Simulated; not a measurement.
## Molecular dynamics of CH$_{6}$BFGeSi (part 1 of 2)

- system: CH$_{6}$BFGeSi, SMILES [F][Ge]1([SiH3])[BH][CH2]1
- method: RKS r2SCAN-d3bj/6-31G*

The geometry comes from this level: PBE0-D4/def2-TZVP. Figures and captions count atoms from 1; the log counts them from 0 in places.

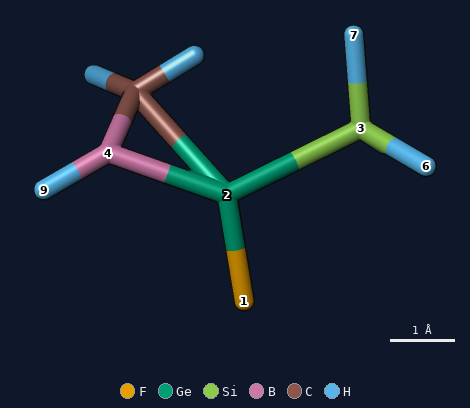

**Figure 1.** The starting structure (stick view, seen at a tilt; atoms are numbered from 1 in the order of the input). Sticks mark near contacts.

**Input**
```yaml
crystal:
  periodic: [false, false, false]
  atoms:
    - {symbol: F, position_ang: [-2.098743, -1.279574, 0.590377]}
    - {symbol: Ge, position_ang: [-0.903599, -0.000264, 0.496663]}
    - {symbol: Si, position_ang: [1.074659, -1.080471, 1.306776]}
    - {symbol: B, position_ang: [-1.218420, 1.466843, -0.779727]}
    - {symbol: C, position_ang: [0.005552, 1.025530, -1.432548]}
    - {symbol: H, position_ang: [0.852686, -1.416367, 2.735259]}
    - {symbol: H, position_ang: [2.217458, -0.140971, 1.179695]}
    - {symbol: H, position_ang: [1.327194, -2.317400, 0.527165]}
    - {symbol: H, position_ang: [-2.237601, 1.948550, -1.147407]}
    - {symbol: H, position_ang: [0.933485, 0.731780, -0.938336]}
    - {symbol: H, position_ang: [0.112528, 1.005444, -2.517417]}
basis:
  gaussian: {orbitals: "6-31G*"}
hamiltonian: {xc: {name: r2SCAN}, dispersion: d3bj}
md: {timestep: 1 fs, n_steps: 50, ensemble: nvt_langevin, temperature: 500, initial_velocities: maxwell_boltzmann, friction: 0.01, seed: 815}
```

Run on 4 threads of Intel Xeon, 15 GiB of memory available, shared host.

Launched with:
```bash
dft run in.yaml --threads 4 --pin off --events-out ev --progress --plain --max-ram 10444MiB
```

**Log**
```
Warning: the engine holds no damping parameters fitted to this dispersion correction and functional, so the run takes those fitted to r2scan beside the three-body term, which d3bj leaves out (hamiltonian.dispersion, under Limitations)
Functional definition: r2SCAN
  name "r2SCAN"
  cite "Furness, Kaplan, Ning, Perdew & Sun, J. Phys. Chem. Lett. 11, 8208 (2020) doi:10.1021/acs.jpclett.0c02405"
  cite "Furness, Kaplan, Ning, Perdew & Sun, J. Phys. Chem. Lett. 11, 9248 (2020) doi:10.1021/acs.jpclett.0c03077"
  parent r2scan
  parameter k0 = 0.174
  parameter k1 = 0.065
  parameter a1 = 4.9479
  exchange = r2scan_x(k0 = k0, k1 = k1, a1 = a1)
  correlation = r2scan_c
1265 factors; their error is unknown
mean field evaluation 1: about -68903.9187 eV, gradient 5.7e1 eV
mean field evaluation 2: about -68877.2205 eV, gradient 1.1e2 eV
mean field evaluation 4: about -68911.0798 eV, gradient 1.5e1 eV
mean field evaluation 8: about -68911.6149 eV, gradient 1.1e-1 eV
mean field evaluation 16: about -68911.5421 eV, gradient 5.8e-4 eV
mean field -68911.54209886 eV, -2532.4524622122 hartree, gradient 8.7e-5 eV, S^2 0.000000; 0 other end points of the search recorded, 0 dependent functions left out
the calculation of the forces begins
reference -68911.54211140 eV, -2532.4524626732 hartree; 36, 36 occupied and 75, 75 virtual orbitals, 1265 factors
md step     0: t =     0.00 fs  T =   454.5 K  F+E_penalty+E_count = -68911.61211777 eV  E_kin = 0.646300 eV  (29 SCF iters)
these checks for a lower state are left out or cut short: starts, cluster_reference, orbital_swaps, neighbouring_geometries, increment
1265 factors; their error is unknown
mean field -68911.49145635 eV, -2532.4506011344 hartree, gradient 1.2e-5 eV, S^2 0.000000; 0 other end points of the search recorded, 0 dependent functions left out
the calculation of the forces begins
reference -68911.49146894 eV, -2532.4506015969 hartree; 36, 36 occupied and 75, 75 virtual orbitals, 1265 factors
md step     1: t =     1.00 fs  T =   433.3 K  F+E_penalty+E_count = -68911.56159620 eV  E_kin = 0.616140 eV  (32 SCF iters, 3 dispersion substeps)
[... from here on the SCF iterations and repeated set-up lines of each step are left out, up to the last step ...]
md step     2: t =     2.00 fs  T =   351.2 K  F+E_penalty+E_count = -68911.45750248 eV  E_kin = 0.499335 eV  (31 SCF iters, 3 dispersion substeps)
md step     3: t =     3.00 fs  T =   254.5 K  F+E_penalty+E_count = -68911.36056766 eV  E_kin = 0.361875 eV  (31 SCF iters, 3 dispersion substeps)
md step     4: t =     4.00 fs  T =   227.8 K  F+E_penalty+E_count = -68911.31506403 eV  E_kin = 0.323837 eV  (32 SCF iters, 3 dispersion substeps)
md step     5: t =     5.00 fs  T =   227.7 K  F+E_penalty+E_count = -68911.32091591 eV  E_kin = 0.323716 eV  (32 SCF iters, 3 dispersion substeps)
md step     6: t =     6.00 fs  T =   233.7 K  F+E_penalty+E_count = -68911.34690352 eV  E_kin = 0.332236 eV  (31 SCF iters, 3 dispersion substeps)
md step     7: t =     7.00 fs  T =   267.3 K  F+E_penalty+E_count = -68911.36050487 eV  E_kin = 0.380007 eV  (31 SCF iters, 3 dispersion substeps)
md step     8: t =     8.00 fs  T =   260.9 K  F+E_penalty+E_count = -68911.35152230 eV  E_kin = 0.370947 eV  (32 SCF iters, 3 dispersion substeps)
md step     9: t =     9.00 fs  T =   275.3 K  F+E_penalty+E_count = -68911.33575048 eV  E_kin = 0.391497 eV  (32 SCF iters, 3 dispersion substeps)
md step    10: t =    10.00 fs  T =   249.9 K  F+E_penalty+E_count = -68911.32182315 eV  E_kin = 0.355306 eV  (34 SCF iters, 3 dispersion substeps)
md step    11: t =    11.00 fs  T =   207.9 K  F+E_penalty+E_count = -68911.31650057 eV  E_kin = 0.295549 eV  (34 SCF iters, 3 dispersion substeps)
md step    12: t =    12.00 fs  T =   200.6 K  F+E_penalty+E_count = -68911.32645387 eV  E_kin = 0.285253 eV  (33 SCF iters, 3 dispersion substeps)
md step    13: t =    13.00 fs  T =   234.3 K  F+E_penalty+E_count = -68911.35861626 eV  E_kin = 0.333079 eV  (33 SCF iters, 3 dispersion substeps)
md step    14: t =    14.00 fs  T =   205.6 K  F+E_penalty+E_count = -68911.39098933 eV  E_kin = 0.292274 eV  (34 SCF iters, 3 dispersion substeps)
md step    15: t =    15.00 fs  T =   220.0 K  F+E_penalty+E_count = -68911.40520308 eV  E_kin = 0.312877 eV  (33 SCF iters, 3 dispersion substeps)
md step    16: t =    16.00 fs  T =   217.8 K  F+E_penalty+E_count = -68911.39338496 eV  E_kin = 0.309666 eV  (33 SCF iters, 3 dispersion substeps)
md step    17: t =    17.00 fs  T =   215.5 K  F+E_penalty+E_count = -68911.36302303 eV  E_kin = 0.306459 eV  (32 SCF iters, 3 dispersion substeps)
md step    18: t =    18.00 fs  T =   198.0 K  F+E_penalty+E_count = -68911.33614817 eV  E_kin = 0.281598 eV  (31 SCF iters, 3 dispersion substeps)
md step    19: t =    19.00 fs  T =   175.5 K  F+E_penalty+E_count = -68911.34203573 eV  E_kin = 0.249558 eV  (32 SCF iters, 3 dispersion substeps)
md step    20: t =    20.00 fs  T =   218.7 K  F+E_penalty+E_count = -68911.37991689 eV  E_kin = 0.310948 eV  (33 SCF iters, 3 dispersion substeps)
md step    21: t =    21.00 fs  T =   251.2 K  F+E_penalty+E_count = -68911.41803960 eV  E_kin = 0.357141 eV  (32 SCF iters, 3 dispersion substeps)
md step    22: t =    22.00 fs  T =   224.0 K  F+E_penalty+E_count = -68911.43078159 eV  E_kin = 0.318451 eV  (33 SCF iters, 3 dispersion substeps)
md step    23: t =    23.00 fs  T =   202.4 K  F+E_penalty+E_count = -68911.42412766 eV  E_kin = 0.287750 eV  (32 SCF iters, 3 dispersion substeps)
md step    24: t =    24.00 fs  T =   206.2 K  F+E_penalty+E_count = -68911.42342674 eV  E_kin = 0.293213 eV  (33 SCF iters, 3 dispersion substeps)
md step    25: t =    25.00 fs  T =   208.9 K  F+E_penalty+E_count = -68911.41564493 eV  E_kin = 0.296962 eV  (33 SCF iters, 3 dispersion substeps)
md step    26: t =    26.00 fs  T =   166.2 K  F+E_penalty+E_count = -68911.38917217 eV  E_kin = 0.236358 eV  (33 SCF iters, 3 dispersion substeps)
md step    27: t =    27.00 fs  T =   135.4 K  F+E_penalty+E_count = -68911.35740675 eV  E_kin = 0.192500 eV  (33 SCF iters, 3 dispersion substeps)
md step    28: t =    28.00 fs  T =   164.0 K  F+E_penalty+E_count = -68911.34443589 eV  E_kin = 0.233178 eV  (33 SCF iters, 3 dispersion substeps)
md step    29: t =    29.00 fs  T =   159.6 K  F+E_penalty+E_count = -68911.35512946 eV  E_kin = 0.226989 eV  (31 SCF iters, 3 dispersion substeps)
md step    30: t =    30.00 fs  T =   200.5 K  F+E_penalty+E_count = -68911.37626284 eV  E_kin = 0.285075 eV  (32 SCF iters, 3 dispersion substeps)
md step    31: t =    31.00 fs  T =   220.9 K  F+E_penalty+E_count = -68911.38714778 eV  E_kin = 0.314045 eV  (30 SCF iters, 3 dispersion substeps)
md step    32: t =    32.00 fs  T =   225.6 K  F+E_penalty+E_count = -68911.37008761 eV  E_kin = 0.320805 eV  (33 SCF iters, 3 dispersion substeps)
md step    33: t =    33.00 fs  T =   203.0 K  F+E_penalty+E_count = -68911.33085822 eV  E_kin = 0.288604 eV  (32 SCF iters, 3 dispersion substeps)
md step    34: t =    34.00 fs  T =   187.5 K  F+E_penalty+E_count = -68911.31021423 eV  E_kin = 0.266588 eV  (33 SCF iters, 3 dispersion substeps)
md step    35: t =    35.00 fs  T =   200.6 K  F+E_penalty+E_count = -68911.33943867 eV  E_kin = 0.285187 eV  (33 SCF iters, 3 dispersion substeps)
md step    36: t =    36.00 fs  T =   236.1 K  F+E_penalty+E_count = -68911.38400261 eV  E_kin = 0.335684 eV  (33 SCF iters, 3 dispersion substeps)
md step    37: t =    37.00 fs  T =   268.7 K  F+E_penalty+E_count = -68911.40956324 eV  E_kin = 0.382065 eV  (32 SCF iters, 3 dispersion substeps)
md step    38: t =    38.00 fs  T =   297.2 K  F+E_penalty+E_count = -68911.41256346 eV  E_kin = 0.422633 eV  (30 SCF iters, 3 dispersion substeps)
md step    39: t =    39.00 fs  T =   305.2 K  F+E_penalty+E_count = -68911.39159547 eV  E_kin = 0.433972 eV  (33 SCF iters, 3 dispersion substeps)
md step    40: t =    40.00 fs  T =   303.0 K  F+E_penalty+E_count = -68911.34519614 eV  E_kin = 0.430894 eV  (33 SCF iters, 3 dispersion substeps)
md step    41: t =    41.00 fs  T =   276.2 K  F+E_penalty+E_count = -68911.27981878 eV  E_kin = 0.392770 eV  (33 SCF iters, 3 dispersion substeps)
md step    42: t =    42.00 fs  T =   218.1 K  F+E_penalty+E_count = -68911.23347946 eV  E_kin = 0.310092 eV  (33 SCF iters, 3 dispersion substeps)
md step    43: t =    43.00 fs  T =   249.4 K  F+E_penalty+E_count = -68911.23919399 eV  E_kin = 0.354588 eV  (33 SCF iters, 3 dispersion substeps)
md step    44: t =    44.00 fs  T =   268.4 K  F+E_penalty+E_count = -68911.29426807 eV  E_kin = 0.381613 eV  (33 SCF iters, 3 dispersion substeps)
md step    45: t =    45.00 fs  T =   303.0 K  F+E_penalty+E_count = -68911.36076186 eV  E_kin = 0.430833 eV  (34 SCF iters, 3 dispersion substeps)
md step    46: t =    46.00 fs  T =   333.9 K  F+E_penalty+E_count = -68911.39181719 eV  E_kin = 0.474767 eV  (32 SCF iters, 3 dispersion substeps)
md step    47: t =    47.00 fs  T =   311.3 K  F+E_penalty+E_count = -68911.35431292 eV  E_kin = 0.442694 eV  (33 SCF iters, 3 dispersion substeps)
md step    48: t =    48.00 fs  T =   255.7 K  F+E_penalty+E_count = -68911.29134639 eV  E_kin = 0.363582 eV  (34 SCF iters, 3 dispersion substeps)
md step    49: t =    49.00 fs  T =   255.5 K  F+E_penalty+E_count = -68911.28036754 eV  E_kin = 0.363328 eV  (34 SCF iters, 3 dispersion substeps)
these checks for a lower state are left out or cut short: starts, cluster_reference, orbital_swaps, neighbouring_geometries, increment
1265 factors; their error is unknown
mean field -68911.24941084 eV, -2532.4417061258 hartree, gradient 1.4e-5 eV, S^2 0.000000; 0 other end points of the search recorded, 0 dependent functions left out
the calculation of the forces begins
reference -68911.24942342 eV, -2532.4417065882 hartree; 36, 36 occupied and 75, 75 virtual orbitals, 1265 factors
1265 factors; their error is unknown
mean field evaluation 416: about -68911.2858 eV, gradient 4.1e0 eV
mean field -68911.24941084 eV, -2532.4417061258 hartree, gradient 1.5e-5 eV, S^2 0.000000; 1 other end points of the search recorded, 0 dependent functions left out
the calculation of the forces begins
reference -68911.24942342 eV, -2532.4417065882 hartree; 36, 36 occupied and 75, 75 virtual orbitals, 1265 factors
md step    50: t =    50.00 fs  T =   281.3 K  F+E_penalty+E_count = -68911.32032141 eV  E_kin = 0.400033 eV  (29 SCF iters, 3 dispersion substeps)
```

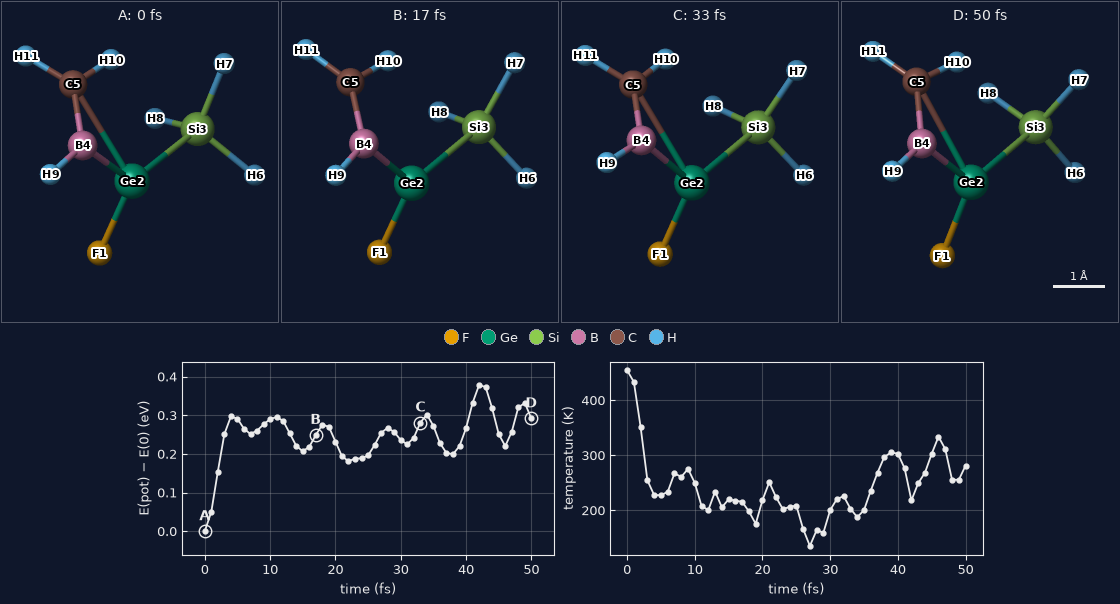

**Figure 2.** Frames of the molecular dynamics (ball-and-stick, seen at a tilt) above the curves, on which the letters mark them. The trajectory kept here has 51 frames over 50 fs. The temperature starts at 455 K, ranges from 135 to 455 K and averages 240 K over the second half. The potential energy ends 0.292 eV above its first value. After an unweighted best fit of the last frame on the first, the root-mean-square displacement is 0.29 Å, and H8 has moved furthest (0.52 Å).

The run behind this (11 atoms in its input) took 73 s of wall time on 4 threads of Intel Xeon Platinum 8488C. The machine was shared, and the program was a development build.
